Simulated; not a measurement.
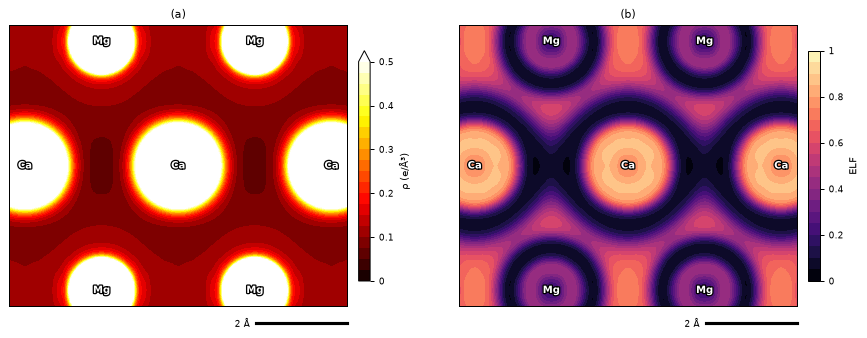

CaMg. (a) valence electron density; (b) electron localisation function on the (110) plane of the conventional cell.

Space group P4/mmm; a structure from a database of computed crystals, not necessarily the ambient phase; computed pressure about 6 GPa in this cell.

All numbers below come from DFT PBEsol, scalar-relativistic, plane waves, PAW.

The density is the valence pseudo-density of a PAW calculation; it isn't the true density close to the nuclei.

Input file:

```
crystal:
  lattice:
    - [3.8778279791, 0.0, 0.0]
    - [0.0, 3.8778279791, 0.0]
    - [0.0, 0.0, 3.3744859074]
  atoms:
    - { symbol: Ca, position: [0.0, 0.0, 0.0] }
    - { symbol: Mg, position: [0.5, 0.5, 0.5] }
basis:
  ecutwfc: 520.0
kpoints:
  mp_grid: { grid: [12, 12, 12] }
hamiltonian:
  xc: pbesol
scf:
  occupations: { method: gaussian, width: 0.15 }
output:
  forces: true
  stress: true
  eigenvalues: true
  write_density: true
  write_potential: true
  elf: true
  volumetric_format: npy
```

Command:

```sh
dft run input.yaml --threads 1 --pin off --max-ram 2048MiB --backend cpu --events-out ev --progress --plain --runs-dir out
```

Below, planes, directions and counts refer to the conventional cell (a = 3.88 Å, b = 3.88 Å, c = 3.37 Å, α = 90.00°, β = 90.00°, γ = 90.00°).

Interpret the plot.

Answer. The section cuts through Ca and Mg sites. Ca–Mg (3.22 Å): ρ at the midpoint is about 0.09 e/Å³; the ELF is about 0.25 at the midpoint (no localised pair shows between them). Ca–Ca (3.37 Å): ρ is about 0.06 e/Å³ halfway; the ELF is about 0.05 at the midpoint; no localised pair shows between them. Mg–Mg (3.37 Å): the density is about 0.11 e/Å³ at the midpoint; the ELF peaks at about 0.75 between the atoms. Between the atoms the lowest density in this plane is 0.06 e/Å³. The features right at Ca lie inside the PAW spheres, where the map follows smoothed inner orbitals and isn't to be read closely.

Does the calculation make it a metal, or give it a gap?

Answer. It is metallic or semimetallic at this level of theory: no gap opens.

Cost: the PBEsol single point behind this (2 atoms in its input) needed 4.9 s on one thread of AMD EPYC 9R45 (Zen 5), with a peak memory of 0.52 GiB. The host was shared, and the program was a development build.
